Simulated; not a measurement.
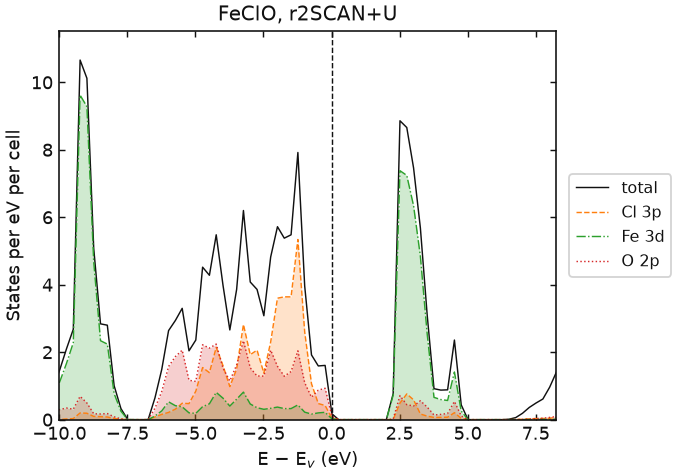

Density of states. Energies are counted from the top of the valence band. The partial curves are projected on Löwdin-orthogonalised atomic shells.

Calculation on FeClO, space group Pmmn (No. 59), 6 atoms in the cell, a database entry, rescaled.

Level of theory: DFT with r2SCAN, PAW plane waves, Ueff = 5.5 eV on Fe d, spin-polarised, 6×3×6 k mesh, 500 eV cutoff, cold smearing of 0.05 eV.

**Is there a gap at the Fermi level, and how wide?**

There is a gap; over the k points computed it is 2.26 eV.

**Which states form the band edges?**

By projected weight, the top eV of the valence band is Cl 3p (50 %) and O 2p (40 %); the bottom eV of the conduction band is Fe 3d (85 %).

**Where is the centre of the Fe 3d band?**

Over the range shown, the centre of the Fe 3d weight lies 3.2 eV below the valence-band top, and about 55 % of the shell is filled.

Gaps of Fe, Co and Ni magnets come out somewhat low on these PAW datasets. This magnetic state lies 10 meV an atom above the lowest one found. The cell is at 21 GPa in this functional.

Cost: the run behind this (6 atoms in its input) took 2 min of wall time on one thread (processor not recorded). The program was a development build.
